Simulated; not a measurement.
## Molecular dynamics, with input and output: BSi2NH6Cl2 (part 1 of 2)

The run: molecular dynamics of BSi2NH6Cl2, SMILES [SiH3]N([SiH3])B(Cl)Cl. Method and program: RKS PBE/6-31G*.

The geometry comes from this level: PBE0-D4/def2-TZVP.

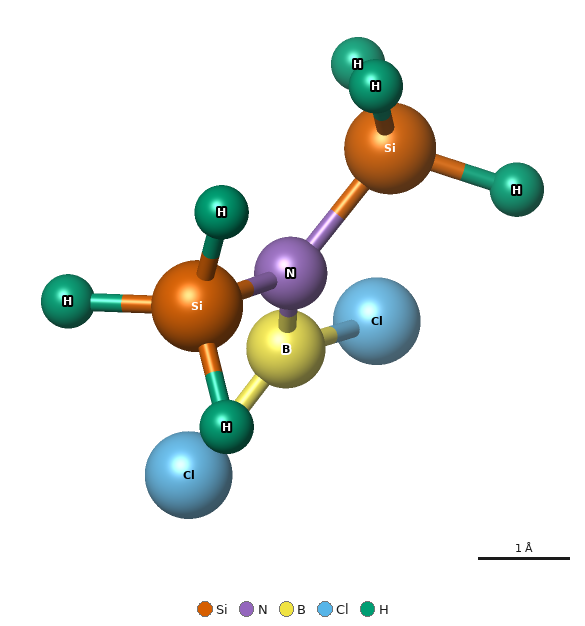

**Figure 1.** The input geometry (ball-and-stick view, seen at a tilt). Bond lengths as drawn: B–Cl 1.76 Å, B–N 1.40 Å, H–Si 1.48 Å and N–Si 1.77 Å.

## Input file
```yaml
crystal:
  periodic: [false, false, false]
  atoms:
    - {symbol: Si, position_ang: [-1.081159, -0.789367, 1.015989]}
    - {symbol: N, position_ang: [-0.022293, 0.187429, -0.005742]}
    - {symbol: Si, position_ang: [1.289820, -0.522958, -0.950720]}
    - {symbol: B, position_ang: [-0.230474, 1.572111, -0.069160]}
    - {symbol: Cl, position_ang: [0.789280, 2.608397, -1.069152]}
    - {symbol: Cl, position_ang: [-1.522687, 2.348602, 0.847909]}
    - {symbol: H, position_ang: [-0.626610, -2.193801, 0.884299]}
    - {symbol: H, position_ang: [-2.486057, -0.678897, 0.558362]}
    - {symbol: H, position_ang: [-0.970321, -0.363678, 2.430833]}
    - {symbol: H, position_ang: [1.266578, -1.981117, -0.686849]}
    - {symbol: H, position_ang: [2.594305, 0.036190, -0.525314]}
    - {symbol: H, position_ang: [1.076519, -0.278010, -2.396355]}
basis:
  gaussian: {orbitals: "6-31G*"}
hamiltonian: {xc: {name: PBE}}
md: {timestep: 0.5 fs, n_steps: 30, ensemble: nvt_nose_hoover, temperature: 500, initial_velocities: maxwell_boltzmann, seed: 318}
```

Hardware: 4 threads of AMD EPYC, 15 GiB of memory available, shared host.

Command:
```bash
dft run in.yaml --threads 4 --pin off --events-out ev --progress --plain --max-ram 11315MiB
```

## What the program printed
```
Functional definition: PBE
  name "PBE"
  cite "Perdew, Burke & Ernzerhof, Phys. Rev. Lett. 77, 3865 (1996) doi:10.1103/PhysRevLett.77.3865"
  parent pbe
  parameter kappa = 0.804
  parameter beta = 0.06672455060314922
  exchange = pbe_x(kappa = kappa, mu = beta*pi^2/3)
  correlation = pbe_c(beta = beta)
1451 factors; their error is unknown
mean field evaluation 1: about -43037.5316 eV, gradient 6.1e1 eV
mean field evaluation 2: about -43004.8349 eV, gradient 1.2e2 eV
mean field evaluation 4: about -43045.0878 eV, gradient 6.1e0 eV
mean field evaluation 8: about -43045.1954 eV, gradient 1.2e-1 eV
mean field evaluation 16: about -43045.0933 eV, gradient 6.3e-5 eV
mean field -43045.09325432 eV, -1581.8780000843 hartree, gradient 6.3e-5 eV, S^2 0.000000; 0 other end points of the search recorded, 0 dependent functions left out
the calculation of the forces begins
reference -43045.09329513 eV, -1581.8780015838 hartree; 40, 40 occupied and 78, 78 virtual orbitals, 1451 factors
md step     0: t =     0.00 fs  T =   500.0 K  F+E_penalty+E_count = -43045.09325432 eV  E_kin = 0.646300 eV  conserved = -43044.44695433 eV  (27 SCF iters)
these checks for a lower state are left out or cut short: starts, cluster_reference, orbital_swaps, neighbouring_geometries, increment
1451 factors; their error is unknown
mean field -43045.09038495 eV, -1581.8778946367 hartree, gradient 2.1e-5 eV, S^2 0.000000; 0 other end points of the search recorded, 0 dependent functions left out
the calculation of the forces begins
reference -43045.09042576 eV, -1581.8778961364 hartree; 40, 40 occupied and 78, 78 virtual orbitals, 1451 factors
md step     1: t =     0.50 fs  T =   497.8 K  F+E_penalty+E_count = -43045.09038495 eV  E_kin = 0.643443 eV  conserved = -43044.44694179 eV  (30 SCF iters)
[... from here on the SCF iterations and repeated set-up lines of each step are left out, up to the last step ...]
md step     2: t =     1.00 fs  T =   482.8 K  F+E_penalty+E_count = -43045.07087141 eV  E_kin = 0.624071 eV  conserved = -43044.44680028 eV  (30 SCF iters)
md step     3: t =     1.50 fs  T =   456.7 K  F+E_penalty+E_count = -43045.03683723 eV  E_kin = 0.590276 eV  conserved = -43044.44656316 eV  (30 SCF iters)
md step     4: t =     2.00 fs  T =   422.1 K  F+E_penalty+E_count = -43044.99193490 eV  E_kin = 0.545665 eV  conserved = -43044.44627560 eV  (30 SCF iters)
md step     5: t =     2.50 fs  T =   382.7 K  F+E_penalty+E_count = -43044.94066315 eV  E_kin = 0.494696 eV  conserved = -43044.44597958 eV  (30 SCF iters)
md step     6: t =     3.00 fs  T =   341.9 K  F+E_penalty+E_count = -43044.88768837 eV  E_kin = 0.442002 eV  conserved = -43044.44571119 eV  (30 SCF iters)
md step     7: t =     3.50 fs  T =   303.1 K  F+E_penalty+E_count = -43044.83727198 eV  E_kin = 0.391819 eV  conserved = -43044.44549547 eV  (31 SCF iters)
md step     8: t =     4.00 fs  T =   268.9 K  F+E_penalty+E_count = -43044.79287067 eV  E_kin = 0.347592 eV  conserved = -43044.44534441 eV  (31 SCF iters)
md step     9: t =     4.50 fs  T =   241.2 K  F+E_penalty+E_count = -43044.75692001 eV  E_kin = 0.311751 eV  conserved = -43044.44526214 eV  (31 SCF iters)
md step    10: t =     5.00 fs  T =   221.0 K  F+E_penalty+E_count = -43044.73075687 eV  E_kin = 0.285636 eV  conserved = -43044.44524680 eV  (31 SCF iters)
md step    11: t =     5.50 fs  T =   208.5 K  F+E_penalty+E_count = -43044.71463707 eV  E_kin = 0.269507 eV  conserved = -43044.44529406 eV  (31 SCF iters)
md step    12: t =     6.00 fs  T =   203.2 K  F+E_penalty+E_count = -43044.70780542 eV  E_kin = 0.262617 eV  conserved = -43044.44539733 eV  (31 SCF iters)
md step    13: t =     6.50 fs  T =   203.7 K  F+E_penalty+E_count = -43044.70860814 eV  E_kin = 0.263321 eV  conserved = -43044.44554814 eV  (30 SCF iters)
md step    14: t =     7.00 fs  T =   208.3 K  F+E_penalty+E_count = -43044.71465384 eV  E_kin = 0.269243 eV  conserved = -43044.44573163 eV  (30 SCF iters)
md step    15: t =     7.50 fs  T =   214.7 K  F+E_penalty+E_count = -43044.72305800 eV  E_kin = 0.277523 eV  conserved = -43044.44592642 eV  (31 SCF iters)
md step    16: t =     8.00 fs  T =   220.6 K  F+E_penalty+E_count = -43044.73078912 eV  E_kin = 0.285156 eV  conserved = -43044.44610489 eV  (31 SCF iters)
md step    17: t =     8.50 fs  T =   223.9 K  F+E_penalty+E_count = -43044.73511720 eV  E_kin = 0.289444 eV  conserved = -43044.44623455 eV  (29 SCF iters)
md step    18: t =     9.00 fs  T =   223.2 K  F+E_penalty+E_count = -43044.73412767 eV  E_kin = 0.288504 eV  conserved = -43044.44628342 eV  (31 SCF iters)
md step    19: t =     9.50 fs  T =   218.0 K  F+E_penalty+E_count = -43044.72721007 eV  E_kin = 0.281747 eV  conserved = -43044.44622766 eV  (31 SCF iters)
md step    20: t =    10.00 fs  T =   209.0 K  F+E_penalty+E_count = -43044.71538988 eV  E_kin = 0.270199 eV  conserved = -43044.44606496 eV  (31 SCF iters)
md step    21: t =    10.50 fs  T =   198.4 K  F+E_penalty+E_count = -43044.70133943 eV  E_kin = 0.256505 eV  conserved = -43044.44582107 eV  (30 SCF iters)
md step    22: t =    11.00 fs  T =   189.2 K  F+E_penalty+E_count = -43044.68895680 eV  E_kin = 0.244508 eV  conserved = -43044.44554914 eV  (31 SCF iters)
md step    23: t =    11.50 fs  T =   184.4 K  F+E_penalty+E_count = -43044.68251673 eV  E_kin = 0.238414 eV  conserved = -43044.44532138 eV  (31 SCF iters)
md step    24: t =    12.00 fs  T =   187.0 K  F+E_penalty+E_count = -43044.68555848 eV  E_kin = 0.241696 eV  conserved = -43044.44520624 eV  (31 SCF iters)
md step    25: t =    12.50 fs  T =   198.1 K  F+E_penalty+E_count = -43044.69984305 eV  E_kin = 0.256080 eV  conserved = -43044.44524409 eV  (31 SCF iters)
md step    26: t =    13.00 fs  T =   217.4 K  F+E_penalty+E_count = -43044.72474492 eV  E_kin = 0.280951 eV  conserved = -43044.44543027 eV  (31 SCF iters)
md step    27: t =    13.50 fs  T =   242.5 K  F+E_penalty+E_count = -43044.75732053 eV  E_kin = 0.313421 eV  conserved = -43044.44571809 eV  (31 SCF iters)
md step    28: t =    14.00 fs  T =   270.0 K  F+E_penalty+E_count = -43044.79303153 eV  E_kin = 0.349027 eV  conserved = -43044.44603331 eV  (31 SCF iters)
md step    29: t =    14.50 fs  T =   296.2 K  F+E_penalty+E_count = -43044.82687351 eV  E_kin = 0.382842 eV  conserved = -43044.44630196 eV  (31 SCF iters)
these checks for a lower state are left out or cut short: starts, cluster_reference, orbital_swaps, neighbouring_geometries, increment
1451 factors; their error is unknown
mean field -43044.85452352 eV, -1581.8692268891 hartree, gradient 2.6e-5 eV, S^2 0.000000; 0 other end points of the search recorded, 0 dependent functions left out
the calculation of the forces begins
reference -43044.85456472 eV, -1581.8692284032 hartree; 40, 40 occupied and 78, 78 virtual orbitals, 1451 factors
1451 factors; their error is unknown
mean field evaluation 256: about -43044.9524 eV, gradient 1.1e-1 eV
mean field -43044.85452352 eV, -1581.8692268891 hartree, gradient 2.6e-5 eV, S^2 0.000000; 1 other end points of the search recorded, 0 dependent functions left out
the calculation of the forces begins
reference -43044.85456472 eV, -1581.8692284032 hartree; 40, 40 occupied and 78, 78 virtual orbitals, 1451 factors
md step    30: t =    15.00 fs  T =   317.6 K  F+E_penalty+E_count = -43044.85452352 eV  E_kin = 0.410594 eV  conserved = -43044.44647000 eV  (30 SCF iters)
```

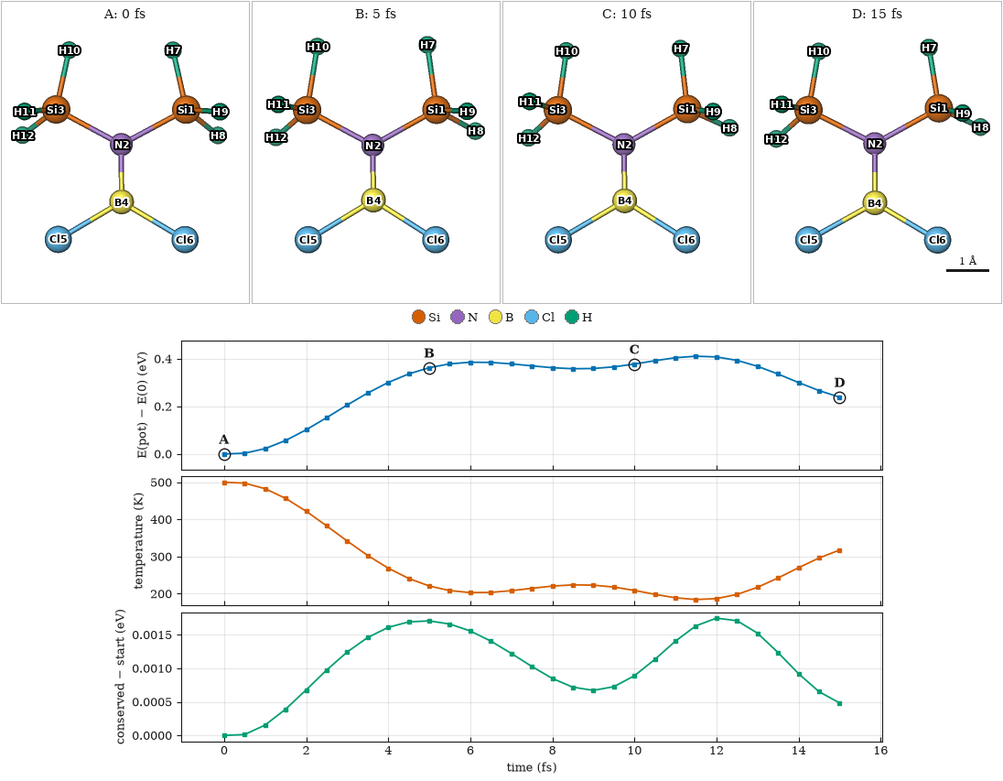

**Figure 2.** Frames of the molecular dynamics (ball-and-stick, seen at a tilt) above the curves, on which the letters mark them. The trajectory kept here has 31 frames over 15 fs. The temperature starts at 500 K, ranges from 184 to 500 K and averages 226 K over the second half. The potential energy ends 0.239 eV above its first value. The conserved quantity stays within 0.0017 eV. After an unweighted best fit of the last frame on the first, the root-mean-square displacement is 0.14 Å, and H8 has moved furthest (0.25 Å).

```
Total energy: -43044.85456472 eV, -1581.8692284032 hartree
Atom 0 at    -1.081945    -0.822434     1.023518 Å, force     0.240991    -0.246015     1.189957 eV/Å
Atom 1 at    -0.096775     0.130573    -0.058151 Å, force    -0.052167     2.277190    -0.381817 eV/Å
Atom 2 at     1.297391    -0.499533    -0.936136 Å, force    -0.168919    -0.574885    -0.379547 eV/Å
Atom 3 at    -0.265950     1.585933    -0.064314 Å, force     0.769636    -1.319058    -0.771345 eV/Å
Atom 4 at     0.825395     2.627089    -1.088849 Å, force    -0.424839    -0.415088     0.497695 eV/Å
Atom 5 at    -1.528683     2.359534     0.855770 Å, force    -0.400205     0.328272     0.279009 eV/Å
Atom 6 at    -0.599592    -2.216380     1.047134 Å, force     0.141273    -0.394596    -0.271893 eV/Å
Atom 7 at    -2.543409    -0.841984     0.846459 Å, force    -0.404320     0.182036    -0.336302 eV/Å
Atom 8 at    -0.738085    -0.275578     2.356943 Å, force    -0.241322     0.025633     0.438590 eV/Å
Atom 9 at     1.259444    -1.973411    -0.791466 Å, force    -0.085398    -0.341881     0.029402 eV/Å
Atom 10 at     2.597713    -0.102342    -0.355948 Å, force     0.260684     0.372813    -0.027033 eV/Å
Atom 11 at     1.045505    -0.180967    -2.361702 Å, force     0.364584     0.105579    -0.266714 eV/Å
Dipole moment:     0.009933    -0.286340    -0.002566 e Å
```

## Trajectory as extended XYZ (Å, eV, eV/Å), 17 of the 31 frames kept, from step=0 to step=30
```
12
Properties=species:S:1:pos:R:3:forces:R:3 step=0 time_fs=0.0 energy=-43045.09325 temperature=500.0
Si   -1.0812   -0.7894    1.0160   -0.2263  -0.1905   0.2144
N    -0.0223    0.1874   -0.0057    0.0106  -0.0686   0.0032
Si    1.2898   -0.5230   -0.9507    0.2747  -0.1344  -0.2000
B    -0.2305    1.5721   -0.0692   -0.0357   0.2395  -0.0106
Cl    0.7893    2.6084   -1.0692    0.2670   0.2949  -0.2661
Cl   -1.5227    2.3486    0.8479   -0.3456   0.2261   0.2419
H    -0.6266   -2.1938    0.8843    0.0653  -0.2488  -0.0108
H    -2.4861   -0.6789    0.5584   -0.2565  -0.0063  -0.0591
H    -0.9703   -0.3637    2.4308    0.0016   0.0471   0.2591
H     1.2666   -1.9811   -0.6868    0.0104  -0.2550   0.0340
H     2.5943    0.0362   -0.5253    0.2463   0.0748   0.0560
H     1.0765   -0.2780   -2.3964   -0.0117   0.0212  -0.2620
12
Properties=species:S:1:pos:R:3:forces:R:3 step=2 time_fs=1.0 energy=-43045.07087 temperature=482.8
Si   -1.0803   -0.7889    1.0127   -0.1169  -0.7023   0.6810
N    -0.0293    0.1900   -0.0080    0.1537  -0.6832  -0.0418
Si    1.2898   -0.5188   -0.9487   -0.0346  -0.7716  -0.3934
B    -0.2340    1.5591   -0.0651   -0.0076   1.0556  -0.1885
Cl    0.7921    2.6103   -1.0710    0.1292   0.1066  -0.1092
Cl   -1.5225    2.3490    0.8480   -0.3323   0.1960   0.2326
H    -0.6211   -2.2266    0.9139   -0.0699   0.2737  -0.0511
H    -2.4990   -0.7000    0.5906   -0.2046   0.0291  -0.1029
H    -0.9424   -0.3560    2.4393   -0.0448  -0.0115  -0.0085
H     1.2838   -2.0061   -0.6881   -0.0636   0.2197  -0.0501
H     2.5855   -0.0011   -0.5058    0.5174   0.2807   0.1151
H     1.0534   -0.2736   -2.4003    0.0740   0.0072  -0.0833
12
Properties=species:S:1:pos:R:3:forces:R:3 step=4 time_fs=2.0 energy=-43044.99193 temperature=422.1
Si   -1.0795   -0.7887    1.0097   -0.0854  -1.1240   1.1287
N    -0.0362    0.1921   -0.0102    0.2967  -1.2894  -0.0905
Si    1.2897   -0.5149   -0.9469   -0.2477  -1.2668  -0.5831
B    -0.2376    1.5470   -0.0611    0.0037   1.8533  -0.3440
Cl    0.7949    2.6122   -1.0729    0.0082  -0.0637   0.0304
Cl   -1.5223    2.3495    0.8481   -0.3180   0.1668   0.2229
H    -0.6163   -2.2569    0.9431   -0.1751   0.7008  -0.1105
H    -2.5140   -0.7208    0.6219   -0.0978   0.0626  -0.1300
H    -0.9148   -0.3484    2.4477   -0.0976  -0.0686  -0.2584
H     1.3005   -2.0290   -0.6897   -0.1416   0.6047  -0.1164
H     2.5815   -0.0358   -0.4852    0.6904   0.4329   0.1498
H     1.0310   -0.2692   -2.4051    0.1641  -0.0087   0.1009
```

Cost: the run behind this (12 atoms in its input) took 47 s of wall time on 4 threads of AMD EPYC 7R32. The machine was shared, so the time is rough. The program was a development build.
